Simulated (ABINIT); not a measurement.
# SnS (Aem2): G0W0 with ABINIT, start to end

Aim: the G0W0 gap of SnS (Aem2) on LDA, step by step.

Main program and level: ABINIT 10.8.3; LDA and many-body steps on it, plane waves.

## Step 1: The starting structure

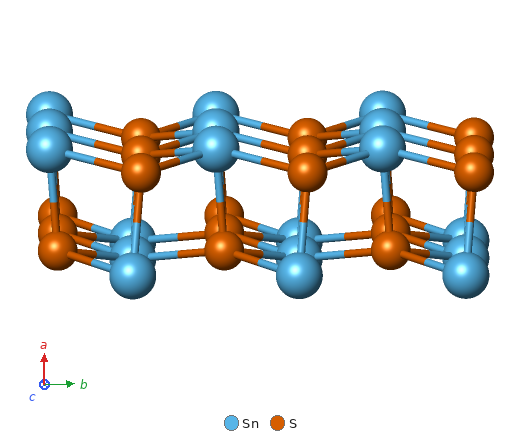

The starting structure, seen nearly edge on (tin blue, sulfur orange). 1×3×3 cells are drawn.

The cell and positions are those that the Materials Project relaxed with its own functionals (PBE, PBE+U or r2SCAN), kept fixed. This is not the form that SnS usually takes at ambient conditions.

## Step 2: Ground state

This step: ABINIT 10.8.3; DFT, LDA, plane waves, norm-conserving pseudopotentials.

The ground-state density comes first.

File run.abi:

```
acell 3*1.0 Angstrom
rprim 
  11.015137520000 0.000000000000 0.000000000000
  0.000000000000 2.891298841000 2.939976987200
  0.000000000000 -2.891298841000 2.939976987200
ntypat 2
znucl 50 16
natom 4
typat 1 1 2 2
xred 
  0.133134640000 0.237316220000 0.737316220000
  0.866865360000 0.737316220000 0.237316220000
  0.097744020000 0.786683780000 0.286683780000
  0.902255980000 0.286683780000 0.786683780000
pp_dirpath "pseudos"
pseudos "Sn.upf, S.upf"
ecut 32
ngkpt 2 6 6
nshiftk 1
shiftk 0 0 0
kptopt 1
chksymbreak 0
nband 26
occopt 1
tolvrs 1e-10
nstep 60
prtwf 0
optforces 0
optstress 0
indata_prefix "in"
outdata_prefix "out"
tmpdata_prefix "tmp"
```

On the command line:

```
$ OMP_NUM_THREADS=1 mpirun -n 4 abinit run.abi > log
```

Numbers of over 12 decimals in the logs are rounded to 6 here.

Output:

```text
.Version 10.8.3 of ABINIT. v10.8.2 released Aug 2026.

 Symmetries : space group Ab m 2 (# 39); Bravais oC (1-face-center ortho.)
================================================================================
 Values of the parameters that define the memory need of the present run
     intxc =       0    ionmov =       0      iscf =       7    lmnmax =       6
     lnmax =       6     mgfft =     108  mpssoang =       3    mqgrid =    5301
     natom =       4  nloc_mem =       1    nspden =       1   nspinor =       1
    nsppol =       1      nsym =       4    n1xccc =    2501    ntypat =       2
    occopt =       1   xclevel =       1
-    mband =          26        mffmem =           1         mkmem =           7
       mpw =       10966          nfft =      172800          nkpt =          26
================================================================================
  Rough estimation (10% accuracy) of disk space for files :
================================================================================

--------------------------------------------------------------------------------
------------- Echo of variables that govern the present computation ------------
--------------------------------------------------------------------------------
 -outvars: echo values of preprocessed input variables --------
            acell      1.8897261259E+00  1.8897261259E+00  1.8897261259E+00 Bohr

      chksymbreak           0
             ecut      3.20000000E+01 Hartree
-          fftalg         312

              ixc       -1012
              kpt      0.00000000E+00  0.00000000E+00  0.00000000E+00
                       5.00000000E-01  0.00000000E+00  0.00000000E+00
                       0.00000000E+00  1.66666667E-01  0.00000000E+00
                       5.00000000E-01  1.66666667E-01  0.00000000E+00
                       0.00000000E+00  3.33333333E-01  0.00000000E+00
                       5.00000000E-01  3.33333333E-01  0.00000000E+00
                       0.00000000E+00  5.00000000E-01  0.00000000E+00
                       5.00000000E-01  5.00000000E-01  0.00000000E+00
                       0.00000000E+00  1.66666667E-01  1.66666667E-01
   [... 15 further rows ...]
                       0.00000000E+00  5.00000000E-01  5.00000000E-01
                       5.00000000E-01  5.00000000E-01  5.00000000E-01
         kptrlatt        2    0    0      0    6    0      0    0    6
          kptrlen      4.67534686E+01
P           mkmem           7
            natom           4
            nband          26
            ngfft         108      40      40
             nkpt          26
            nstep          60
             nsym           4
           ntypat           2
              occ      2.000000  2.000000  2.000000  2.000000  2.000000  2.000000
                       2.000000  2.000000  2.000000  2.000000  2.000000  2.000000
                       2.000000  2.000000  2.000000  2.000000  2.000000  2.000000
                       2.000000  2.000000  0.000000  0.000000  0.000000  0.000000
                       0.000000  0.000000
        optforces           0
        optstress           0
            prtwf           0
            rprim      1.1015137520E+01  0.0000000000E+00  0.0000000000E+00
[...]
spgroup          39

           tolvrs      1.00000000E-10

             xred      1.3313464000E-01  2.3731622000E-01  7.3731622000E-01
[...]
znucl       50.00000   16.00000

================================================================================

 chkinp: Checking input parameters for consistency.

================================================================================
== DATASET  1 ==================================================================
-   mpi_nproc: 4, omp_nthreads: 1 (-1 if OMP is not activated)

--- !DatasetInfo
iteration_state: {dtset: 1, }
dimensions: {natom: 4, nkpt: 26, mband: 26, nsppol: 1, nspinor: 1, nspden: 1, mpw: 10966, }
cutoff_energies: {ecut:  32.0, pawecutdg:  -1.0, }
electrons: {nelect:   4.00000000E+01, charge:   0.00000000E+00, occopt:   1.00000000E+00, tsmear:   1.00000000E-02, }

 Real(R)+Recip(G) space primitive vectors, cartesian coordinates (Bohr,Bohr^-1):
 R(1)= 20.8155932  0.0000000  0.0000000  G(1)=  0.0480409  0.0000000  0.0000000
 R(2)=  0.0000000  5.4637630  5.5557513  G(2)=  0.0000000  0.0915120  0.0899968
 R(3)=  0.0000000 -5.4637630  5.5557513  G(3)=  0.0000000 -0.0915120  0.0899968
 Unit cell volume ucvol=  1.2637275E+03 bohr^3
 Angles (23,13,12)=  8.90434383E+01  9.00000000E+01  9.00000000E+01 degrees

 getcut: wavevector=  0.0000  0.0000  0.0000  ngfft= 108  40  40
         ecut(hartree)=     32.000   => boxcut(ratio)=   2.01613

--- Pseudopotential description ------------------------------------------------
- Sn Generated using ONCVPSP code by D. R. Hamann
- 50.00000  14.00000  180309                  znucl, zion, pspdat
12 -1012 2 -1 1608                            pspcod,pspxc,lmax,lloc,mmax
     nproj     2     2     2
  pspatm : epsatm=   32.48077459
         --- l  ekb(1:nproj) -->
[...]
pspatm: atomic psp has been read  and splines computed

- S Generated using ONCVPSP code by D. R. Hamann
- 16.00000   6.00000  180309                  znucl, zion, pspdat
12 -1012 2 -1 1132                            pspcod,pspxc,lmax,lloc,mmax
     nproj     2     2     2
  pspatm : epsatm=    8.64647033
         --- l  ekb(1:nproj) -->
[...]
pspatm: atomic psp has been read  and splines computed

   3.29017959E+03                                ecore*ucvol(ha*bohr**3)
--------------------------------------------------------------------------------

_setup2: Arith. and geom. avg. npw (full set) are   10926.625   10926.606

================================================================================

--- !BeginCycle
iteration_state: {dtset: 1, }
solver: {iscf: 7, nstep: 60, nline: 4, wfoptalg: 0, }
tolerances: {tolvrs: 1.00E-10, }

     iter   Etot(hartree)      deltaE(h)  residm     vres2
 ETOT  1  -177.63406497595    -1.776E+02 4.570E-01 3.383E+02
 ETOT  2  -179.28539265845    -1.651E+00 4.042E-02 2.291E+02
 ETOT  3  -179.31902772918    -3.364E-02 4.535E-03 1.248E+02
 ETOT  4  -179.31962590639    -5.982E-04 4.089E-04 1.085E+02
 ETOT  5  -179.32086617338    -1.240E-03 1.900E-04 6.019E+01
 ETOT  6  -179.32180136337    -9.352E-04 4.466E-05 2.117E+01
 ETOT  7  -179.32199222313    -1.909E-04 1.534E-04 7.687E+00
 ETOT  8  -179.32208440068    -9.218E-05 1.689E-04 4.317E-01
 ETOT  9  -179.32208189092     2.510E-06 1.768E-04 9.927E-02
 ETOT 10  -179.32208756038    -5.669E-06 1.218E-04 2.427E-03
[...]
ETOT 15  -179.32208760758     1.364E-12 3.759E-05 2.912E-08
 ETOT 16  -179.32208760759    -7.105E-12 2.091E-05 5.824E-09
 ETOT 17  -179.32208760759    -7.958E-13 1.864E-05 2.059E-09
 ETOT 18  -179.32208760758     6.565E-12 1.010E-05 4.047E-10
 ETOT 19  -179.32208760759    -1.026E-11 8.953E-06 1.423E-11

 At SCF step   19       vres2   =  1.42E-11 < tolvrs=  1.00E-10 =>converged.

--- !ResultsGS
iteration_state: {dtset: 1, }
comment   : Summary of ground state results
lattice_vectors:
- [ 20.8155932,   0.0000000,   0.0000000, ]
- [  0.0000000,   5.4637630,   5.5557513, ]
- [  0.0000000,  -5.4637630,   5.5557513, ]
lattice_lengths: [  20.81559,    7.79224,    7.79224, ]
lattice_angles: [ 89.043,  90.000,  90.000, ] # degrees, (23, 13, 12)
lattice_volume:   1.2637275E+03
convergence: {deltae: -1.026E-11, res2:  1.423E-11, residm:  8.953E-06, diffor:  0.000E+00, }
etotal    :  -1.79322088E+02
entropy   :   0.00000000E+00
fermie    :  -1.47141024E-03
cartesian_stress_tensor: null
pressure_GPa: null
xred      :
- [  1.3313E-01,   2.3732E-01,   7.3732E-01, Sn]
- [  8.6687E-01,   7.3732E-01,   2.3732E-01, Sn]
- [  9.7744E-02,   7.8668E-01,   2.8668E-01,  S]
- [  9.0226E-01,   2.8668E-01,   7.8668E-01,  S]
cartesian_forces: null
force_length_stats: {min: null, max: null, mean: null, }

 Integrated electronic density in atomic spheres:
 ------------------------------------------------
 Atom  Sphere_radius  Integrated_density
[...]
4        2.00000          3.87365045
================================================================================

 ----iterations are completed or convergence reached----

 Mean square residual over all n,k,spin=   22.341E-09; max=  89.527E-07
 reduced coordinates (array xred) for    4 atoms
       0.133134640000      0.237316220000      0.737316220000
       0.866865360000      0.737316220000      0.237316220000
       0.097744020000      0.786683780000      0.286683780000
       0.902255980000      0.286683780000      0.786683780000
 rms dE/dt=  0.0000E+00; max dE/dt=  0.0000E+00; dE/dt below (all hartree)
    1       0.000000000000      0.000000000000      0.000000000000
    2       0.000000000000      0.000000000000      0.000000000000
    3       0.000000000000      0.000000000000      0.000000000000
    4       0.000000000000      0.000000000000      0.000000000000

 cartesian coordinates (angstrom) at end:
    1      1.466496    -1.445649     2.865397
    2      9.548641     1.445649     2.865397
    3      1.076664     1.445649     3.155676
    4      9.938474    -1.445649     3.155676
 length scales=  1.889726125908  1.889726125908  1.889726125908 bohr
              =  1.000000000000  1.000000000000  1.000000000000 angstroms
 prteigrs : about to open file out_EIG
 Fermi (or HOMO) energy (hartree) =  -0.00147   Average Vxc (hartree)=  -0.23360
 Eigenvalues (hartree) for nkpt=  26  k points:
 kpt#   1, nband= 26, wtk=  0.01389, kpt=  0.0000  0.0000  0.0000 (reduced coord)
  -0.76735   -0.76731   -0.76706   -0.76684   -0.76658   -0.76616   -0.76546   -0.76507
  -0.76490   -0.76456   -0.49154   -0.43119   -0.24150   -0.15708   -0.13993   -0.11733
  -0.11616   -0.06307   -0.06113   -0.00147    0.05734    0.12403    0.12842    0.15052
   0.16483    0.21371
 prteigrs : prtvol=0 or 1, do not print more k-points.

--- !EnergyTerms
iteration_state     : {dtset: 1, }
comment             : Components of total free energy in Hartree
kinetic             :  1.01320630713990E+02
hartree             :  1.21286144418548E+02
xc                  : -4.96612984159921E+01
Ewald energy        : -2.30289628291880E+01
psp_core            :  2.60355148463428E+00
local_psp           : -2.90375217423577E+02
non_local_psp       : -4.14669355560089E+01
total_energy        : -1.79322087607594E+02
total_energy_eV     : -4.87960258832589E+03
band_energy         : -1.90358275848481E+01

== END DATASET(S) ==============================================================
================================================================================

 -outvars: echo values of variables after computation  --------
           etotal     -1.7932208761E+02
            nband          26
             nkpt          26
          spgroup          39
 [... the other variables as echoed above ...]

 Calculation completed.
```

Wall time 1.9 min (4 MPI ranks of Intel Xeon Platinum 8488C (Sapphire Rapids), shared host); peak memory 0.54 GiB.

This step gave:

| Item | Value |
| --- | --- |
| total energy | -4879.6026 eV |
| gap | 1.476 eV |
| k of the valence top | 0, 0, 0 |
| k of the conduction bottom | 0.5, 0, 0 |
| least direct gap | 1.481 eV |

The gap is indirect, with the least direct gap 0.005 eV higher.

[end of part 1 of 3]

[Paths, hosts, dates, memory and timing lines, banners, echoed tables and standing remarks are left out of the program output.]

[Logs are printed without paths, hosts, clocks, repeated set-up lines and the standing remarks that a program may print on its own settings, such as how far it seeks lower states.]

[Runs of the session that timed out or met a known fault of the program may be left out.]

[Hosts, paths, dates, database ids (printed as entryN), source tags and the programs' standing remarks are cut or masked in the printed files.]

[G0W0 gaps are taken among the corrected bands and points alone; a level outside them can change the order at an edge.]

[Where the unnamed code stands beside ABINIT at settings called matched, ABINIT's density can come from a denser mesh and the files from another edition; pairs whose starting gaps differed by over 0.03 eV were left out, so agreement reads better than it is.]
